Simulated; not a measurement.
# The antisite C_Si in SiC (F-43m) at charge −1, part 2 of 2

Aim: the structure, spin and electronic states of C_Si in SiC (F-43m) with charge −1. The model is a cell of 54 host atoms with 1 Si taken out and 1 C put in.

Plane-wave PAW DFT, r2SCAN; relaxation and single points of a defect supercell at fixed charge in a uniform background.

So far: Set-up; Relaxation, r2SCAN.

### Step 2. Relaxation, r2SCAN (continued)

Level of this step: plane-wave PAW DFT, r2SCAN; relaxation of all atoms of a defect supercell at fixed charge in a uniform background; PAW set soft_1.

Step by step:

```tsv
step	energy less that of the first step (eV)	largest force component (eV/Å)
1	0.0000	2.4098
2	-1.8731	1.3742
3	-2.5344	0.1010
4	-2.5383	0.0218
5	-2.5383	0.0143
```

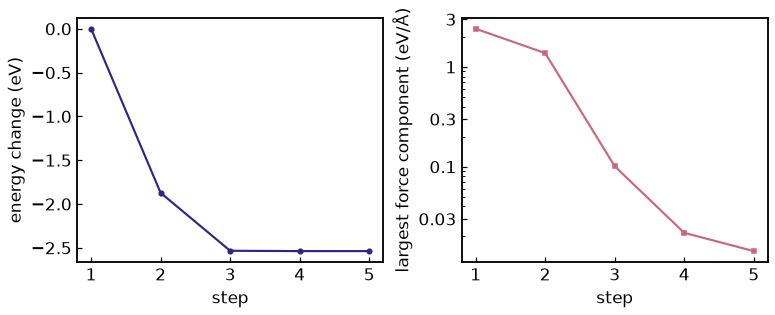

Energy and largest force along the relaxation.

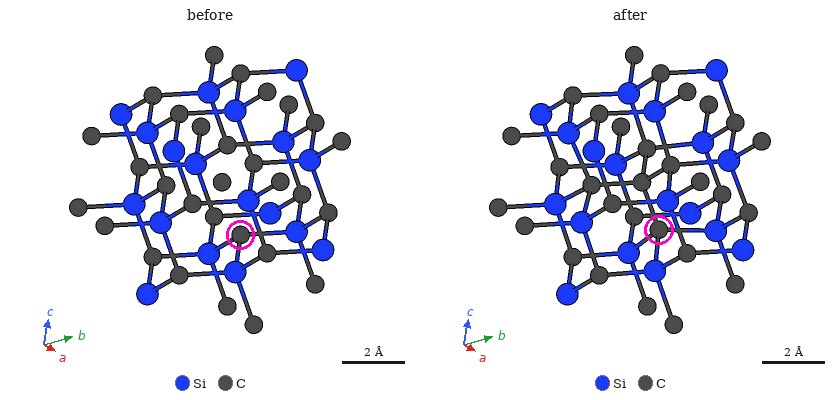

Before and after: the atoms that start within 5 Å of the centre. C34, which moves most, is ringed if it is among them.

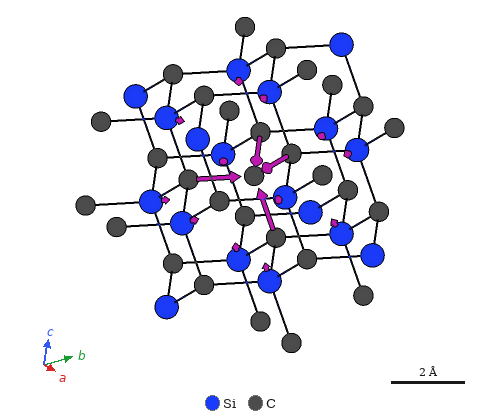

Displacements in the relaxation from the typed sites near the centre, exaggerated, the mean shift taken out; the longest in the cell stands for 0.19 Å.

The atoms that moved most (Å, from the sites as typed, ahead of the random displacement, the mean shift of all atoms taken out):

```tsv
atom	dx	dy	dz	length
C34	0.108	0.108	-0.106	0.186
C30	0.108	-0.106	0.108	0.185
C18	-0.106	0.108	0.107	0.185
C36	-0.107	-0.107	-0.107	0.185
Si13	-0.025	0.014	0.026	0.038
Si5	-0.025	0.026	0.014	0.038
Si51	0.026	0.014	-0.025	0.038
Si25	0.014	-0.025	0.026	0.038
```

The largest force component ends at 0.0143 eV/Å, within the tolerance of 0.02 eV/Å. The energy fell by 2.54 eV, counted from the randomly displaced start.

Neighbours of C35 at the end:

```tsv
atom	distance (Å)
C34	1.701
C18	1.701
C30	1.701
C36	1.702
Si13	3.045
Si5	3.045
Si25	3.045
Si21	3.045
Si51	3.045
Si47	3.045
Si17	3.046
Si29	3.046
Si33	3.046
Si31	3.047
Si23	3.047
Si53	3.047
```

Among the atoms that came to bonding distance: C18–C35 1.70 Å (from 1.89); C30–C35 1.70 Å (from 1.89); C34–C35 1.70 Å (from 1.89).

### Step 3. Levels and charges at this geometry

This run also reports how far each state near the gap is spread, and the spin density at the nuclei.

Contents of qm1_M1.point/input.yaml:

```yaml
crystal:
  checkpoint: "../qm1_M1.relax.run"
  host: checkpoint
total_charge: -1
basis:
  ecutwfc: 500
  xc_grid: 2
hamiltonian:
  xc: r2scan
  pseudopotentials: { kind: paw, paw: { folder: soft_1 } }
kpoints:
  mp_grid: { grid: [2, 2, 2], shift: [0.5, 0.5, 0.5] }
magnetization:
  spin_polarized: true
  initial_magnetization: 1
  spin_locking: { lock_magnetization: hard }
scf:
  occupations: { method: fixed }
  max_iter: 80
output:
  forces: true
  eigenvalues: true
  charged_corrections:
    epsilon: 7.06
    static_epsilon: 10.43
    defect_position: [0.333333, 0.666667, 0.666667]
  eigenstates: { localisation: true }
  populations: true
  efg: {}
checkpoint:
  read: "../qm1_M1.relax.run"
  write: "../qm1_M1.point.run"
  compress: false
  write_wavefunctions: false
  write_every: 100000
```

The run is started by

```
> dft run input.yaml --threads 4 --pin off --max-ram 7536MiB --backend cpu --events-out ev --progress --plain --runs-dir out
```

Numbers of over 12 decimals in the logs are rounded to 6 here.

Output:

```text
[...]
crystal.checkpoint: the structure is that of <dir>, a `relax` run, at its step 5: its result, under r2scan at a charge of -1 e; 54 atoms read, 0 with a starting moment; crystal.structure_sha256 for this input is
[...]
Crystal: 54 atoms, lattice volume = 558.142 Å³
Basis set: ecut = 500 eV, 14163 PW (Γ), exchange–correlation on 144×144×144 points (8 copies of the dense FFT grid, shifted against one another)
Bands: 163, of which v1, the nominal top of the filled ones, is band 109 counted from 1 (108 counted from 0)
Symmetry: 1 space group operations
[...]
k-points: 4 of 8 (time reversal used)
[...]
Stability of the state it starts from, as read at its close in the collinear treatment: not read, because the mixer in use, unlike msr1, does not test its closes by its own steps (another_mixer); its run was given moments
Starting moments: Σ|m| = 1 μB on 54 of 54 sites; this step starts from the density that it was given
[...]
SCF iter   1: F=—  HF=-23662.850326 eV  |F-HF|=—  |Δ(HF+E_count)|=         —  Δρ=1.16e-6 (↑1.16e-6 ↓1.16e-6)  dr2=2.73e-8  dr2_τ=9.31e-11  dr2_m=2.43e-12  M=1.000 μB ∫|m|=1.029 μB  β_m=1.20  ethr=3.98e-11  ⟨swp⟩=3.4  Hψ=3065  notcnv=0
[...]
SCF iter   2: F=-23662.850326 eV  HF=-23662.850326 eV  |F-HF|=2.91e-9  |Δ(HF+E_count)|=   2.46e-9  Δρ=8.70e-7 (↑8.70e-7 ↓8.70e-7)  dr2=1.54e-8  dr2_τ=5.34e-11  dr2_m=3.33e-13  M=1.000 μB ∫|m|=1.029 μB  ethr=1.26e-11  ⟨swp⟩=2.0  Hψ=2204  notcnv=0
SCF 1 converged in 2 iterations: F = -23662.850326 eV  dr2 = 1.54e-8
[...]
this state was not tested for a lower state beside it, because the mixer in use, unlike msr1, does not test its closes by its own steps (another_mixer; see scf.mixing.algorithm and scf.lower_state_search)
SCF converged after 2 iterations
Magnetization: 1.0000 μB (109.0000 up, 108.0000 down)
Absolute magnetization: 1.0332 μB (∫|ρ↑−ρ↓|, with the PAW one-centre terms)
[...]
Per-site moments (μB) at R_I (Å): [(0.00441328, 0.777716), (0.00173786, 0.777857), (0.00449626, 0.777857), [... 51 left out ...]
Free energy (F): -23662.850326 eV
[...]
Internal energy: -23662.850326 eV  (E = F + TS)
E sigma→0 (E₀):  -23662.850326 eV
Fermi energy:    11.706995 (↑ 11.931756, ↓ 9.167872) eV
[...]
--- Forces (eV/Å), atoms counted from 1 ---
  atom   1  Si    -0.00050175     0.00159028    -0.00126796
  atom   2  C     -0.00129390     0.00140805     0.00260112
  [... 15 atoms left out ...]
  atom  18  C      0.00413800     0.00178246     0.00308574
  [... 2 atoms left out ...]
  atom  21  Si     0.00689798     0.00432311    -0.00414892
  [... 8 atoms left out ...]
  atom  30  C      0.00169627     0.00682369     0.00040939
  [... 2 atoms left out ...]
  atom  33  Si     0.00307812     0.00407731    -0.01109712
  atom  34  C     -0.00425038     0.00224290     0.00972995
  atom  35  C     -0.00818173    -0.00528893    -0.00524749
  atom  36  C     -0.00366193     0.00425280     0.00688911
  [... 10 atoms left out ...]
  atom  47  Si     0.00269245    -0.00244869     0.00684947
  [... 3 atoms left out ...]
  atom  51  Si     0.00434293     0.00150586    -0.00571510
  [... 1 atom left out ...]
  atom  53  Si    -0.00549869    -0.00419331    -0.00242633
  [... 1 atom left out ...]
  max |Σ_I F_I| component: 1.64e-3 eV/Å
--- PAW observables at the nuclei: V_zz in 10²¹ V/m², potentials from the cell's mean, atoms counted from 1 ---
  [... 34 lines on atoms farther from the defect left out ...]
  atom  18  C  V_zz =    +2.344242   η = 0.0348   by run symmetry: allowed
            electrostatic potential = -417.396883 V   contact ρ = 865.638769 e/Å³   contact ρ_s (e/Å³): all electrons +0.152758, valence +0.142740
  [... 4 lines on atoms farther from the defect left out ...]
  atom  21  Si V_zz =    +0.725977   η = 0.6744   by run symmetry: allowed
[...]
atom  30  C  V_zz =    +2.345115   η = 0.0343   by run symmetry: allowed
[...]
atom  33  Si V_zz =    -0.715969   η = 0.9682   by run symmetry: allowed
[...]
atom  34  C  V_zz =    +2.344189   η = 0.0345   by run symmetry: allowed
[...]
atom  35  C  V_zz =    +0.022243   η = 0.1290   by run symmetry: allowed
[...]
atom  36  C  V_zz =    +2.380453   η = 0.0013   by run symmetry: allowed
[...]
atom  47  Si V_zz =    +0.726201   η = 0.6760   by run symmetry: allowed
[...]
atom  51  Si V_zz =    +0.724817   η = 0.6911   by run symmetry: allowed
[...]
atom  53  Si V_zz =    +0.819505   η = 0.7150   by run symmetry: allowed
[...]
--- Charged-cell corrections in eV (Makov–Payne, q = -1.000 e, ε = 7.060 of the electrons, 10.430 with the ions) ---
[...]
E_corr1          = +0.357746  (monopole, q²α_M/2εL)
  F Makov-Payne    = n/a  (the rows are of the electrons' constant alone; dft place-levels tells what screens the charge)
[...]
--- Band table (eV; the first three rows and the last of 8) ---
[...]
[... further k-points left out ...]
--- Löwdin populations: 54 sites ---
  site symbol       q [e]    m [muB]
     0     Si      2.9667     0.0244
     1      C      4.9823     0.0068
  [... 15 atoms left out ...]
    17      C      4.7045     0.0075
  [... 2 atoms left out ...]
    20     Si      2.9976     0.0282
  [... 8 atoms left out ...]
    29      C      4.7045     0.0075
  [... 2 atoms left out ...]
    32     Si      2.9961     0.0238
    33      C      4.7044     0.0075
    34      C      3.9106     0.0215
    35      C      4.7064     0.0090
  [... 10 atoms left out ...]
    46     Si      2.9975     0.0282
  [... 3 atoms left out ...]
    50     Si      2.9976     0.0282
  [... 1 atom left out ...]
    52     Si      2.9966     0.0256
  [... 1 atom left out ...]
  spilling = 0.010374 (of n_electrons = 217.000000)
```

Elapsed: 56 s, on 4 threads of Intel Xeon Platinum 8259CL at 2.50GHz (Skylake/Cascade Lake), shared host; peak memory 2.8 GiB.

States next to the filling edge at the first k-point, on the run's own zero (eigenstates.tsv). The participation number counts the atoms that a state is spread over, of 54; bands count from 0.

```tsv
spin	band	energy (eV)	occupation	participation	largest share on	share
down	102	8.415	1.00	37.2	C34	0.04
down	103	8.525	1.00	40.2	C34	0.04
down	104	8.624	1.00	39.8	C36	0.05
down	105	8.624	1.00	39.8	C36	0.05
down	106	9.167	1.00	40.2	C36	0.04
down	107	9.168	1.00	40.2	C36	0.04
down	108	12.053	0.00	49.0	C35	0.03
down	109	12.120	0.00	49.8	Si13	0.03
down	110	12.120	0.00	49.8	Si33	0.03
down	111	12.365	0.00	36.3	C35	0.08
down	112	12.884	0.00	50.9	Si19	0.03
up	103	8.506	1.00	40.2	C34	0.04
up	104	8.616	1.00	39.8	C36	0.05
up	105	8.616	1.00	39.8	C36	0.05
up	106	9.158	1.00	40.2	C36	0.04
up	107	9.159	1.00	40.2	C36	0.04
up	108	11.932	1.00	49.2	C35	0.03
up	109	12.023	0.00	49.8	Si13	0.03
up	110	12.023	0.00	49.8	Si33	0.03
up	111	12.269	0.00	36.5	C35	0.08
up	112	12.800	0.00	51.0	Si19	0.03
up	113	12.800	0.00	51.0	Si41	0.03
```

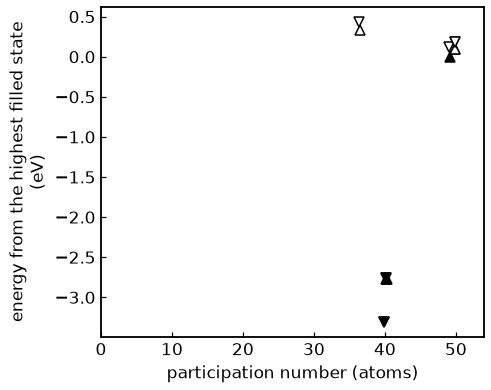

States next to the filling edge at the first k-point: energy against spread. Filled marks are occupied, open marks empty; triangles up and down are the spins.

Valence electrons by atom (Löwdin), nearest atoms first, with the excess over far atoms of the same element, which can also hold differences between inequivalent host sites (the log counts sites from 0):

```tsv
atom	distance from the centre (Å)	electrons	excess
C35	0.00	3.911	-1.065
C34	1.70	4.704	-0.271
C36	1.70	4.706	-0.269
C30	1.70	4.704	-0.271
C18	1.70	4.705	-0.271
Si51	3.04	2.998	0.028
Si47	3.04	2.998	0.028
Si53	3.04	2.997	0.027
```

The atoms' spheres hold 0.17 of the 1 μB, none over 0.02 μB.

Isotropic hyperfine couplings from the contact spin densities (Fermi contact term with core polarisation, no dipolar part), the largest:

```tsv
atom	isotope	distance from the centre (Å)	contact spin density (e/Å³)	A (MHz)
C35	13C	0.00	0.295	49.2
C10	13C	5.66	0.226	37.7
C36	13C	1.70	0.177	29.5
C38	13C	5.66	0.175	29.1
C30	13C	1.70	0.153	25.5
C34	13C	1.70	0.153	25.5
C18	13C	1.70	0.153	25.4
C50	13C	4.74	0.149	24.9
C42	13C	4.75	0.149	24.9
C20	13C	4.75	0.149	24.9
```

From the caveats of place-levels on the r2SCAN run of this state at a 2×2×2 shifted mesh, each cut to its opening words:

- charge −1 (1 μB): it parts from the run at its places by a charge that spreads by about 3.6 Å along one vector (1.3 Å or more is wide), by its potential at epsilon 7.06, taken [...]
- charge −1 (1 μB): a band-filling correction moves a carrier to the host's band edge, which changes its energy by -0.781 eV
- charge −1 (1 μB): its alignment with the host at atomic sites is doubtful: the mean over the far sites moves by -0.1937 eV from their farther parts to their nearer, more than [...]
- charge −1 (1 μB): flagged: stability check not made

### Step 4. Outcome

```json
{"charge": "−1", "total moment": "1.00 μB, locked in the input", "energy gained in the first finished relaxation of this state as set up": "2.54 eV, from the randomly displaced start", "largest displacement from the ideal sites": "0.19 Å", "neighbours of C35": "C 1.70, C 1.70, C 1.70, C 1.70, Si 3.04, Si 3.04, Si 3.04, Si 3.05, Si 3.05, Si 3.05, Si 3.05, Si 3.05, Si 3.05, Si 3.05 Å", "move of C35 off its site": "0.00 Å", "states at the filling edge": "highest filled above lowest empty"}
```

What this shows: At charge −1 the cell relaxes by 2.54 eV from its start (a figure that depends in part on that start) in its first finished relaxation; after the last one (r2SCAN) atoms stand up to 0.19 Å from the ideal sites. place-levels (r2SCAN) holds charge −1 at 1 μB, and puts (0/−1) at 1.76 eV (with band filling) (no change of the lowest state) and (−1/−2) at 1.74 eV (with band filling) (no change of the lowest state) above the valence top, with a gap of 1.71 eV. The energy fell by 2.538 eV from the randomly displaced start; against the sites as typed, C34 ends farthest off, by 0.19 Å, once the mean shift is taken out. Against a neutral run at the same places, place-levels reads the difference in charge as wide (3.64 Å where it is widest against the cell, wide from 1.31 Å); the carrier so read can be that of either run. Under r2SCAN at a 2×2×2 shifted mesh, the highest filled level lies above the lowest empty one, over k-points or spin channels, which fixed occupations don't describe. Under r2SCAN at a 2×2×2 shifted mesh, the place-levels run that reads this state adds a band-filling term of -0.78 eV, which it does where it finds carriers beyond a band edge of the host. Under r2SCAN the spin or a carrier reads as spread out; as far as it is, those hyperfine couplings shrink as the cell grows and aren't those of a centre alone. Keep in mind: r2SCAN makes the gap too small and tends to spread out bound carriers.

[Logs are printed without paths, hosts, clocks, repeated set-up lines and the standing remarks that a program may print on its own settings, such as how far it seeks lower states.]

[Hosts, paths, dates, database ids (printed as entryN), source tags and the programs' standing remarks are cut or masked in the printed files.]

[A defect's name tells the site on which it was built; relaxed atoms can leave that site.]

[For some hosts the program warned that the k-mesh of the response run may be too coarse for force constants and the static dielectric constant; such warnings are not shown here.]
